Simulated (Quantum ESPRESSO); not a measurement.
# CdTe: projected density of states

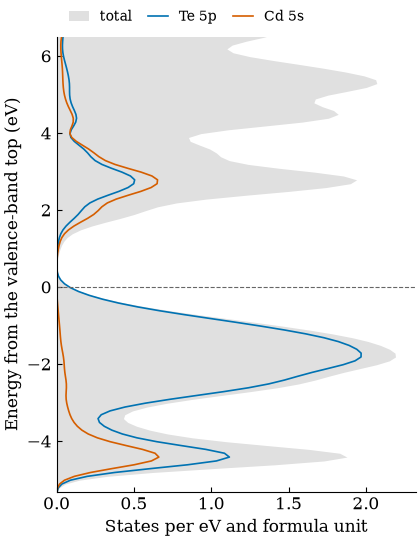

CdTe, cubic, space group F4̄3m (No. 216); a = 6.480 Å. A PBE calculation with spin–orbit coupling by Quantum ESPRESSO (a plane-wave cutoff of 1810 eV and 12 × 12 × 12 k-points). The curves are smoothed (Gaussian, σ = 0.22 eV). Zero is the top of the valence band. Much of the empty weight without a curve is what the projection leaves unassigned; the run counts them as Cd 5p, though other empty shells have a part in them.

The uppermost 1 eV of the filled states is almost purely Te 5p (91 %). The gap is 0.5 eV wide. The upper valence band spans 4.7 eV and holds 6 electrons per formula unit.

PBE as a rule gives too small a gap.

Measured cost of this study's runs, whether or not they are used above (PBE, spin-orbit, CdTe, 2 atoms, k-mesh 12×12×12, cutoff 1809.6 eV), all on 4 MPI ranks of Intel Xeon Platinum 8488C (Sapphire Rapids), shared host:

| program | run | wall time |
| --- | --- | --- |
| Quantum ESPRESSO's pw.x | SCF | 4.6 min |
| Quantum ESPRESSO's projwfc.x | projections | 3.3 s |

Each time is that of one step. Some steps read the files of earlier runs, which need not all be listed here.

[This study's Quantum ESPRESSO runs used version 7.5.]
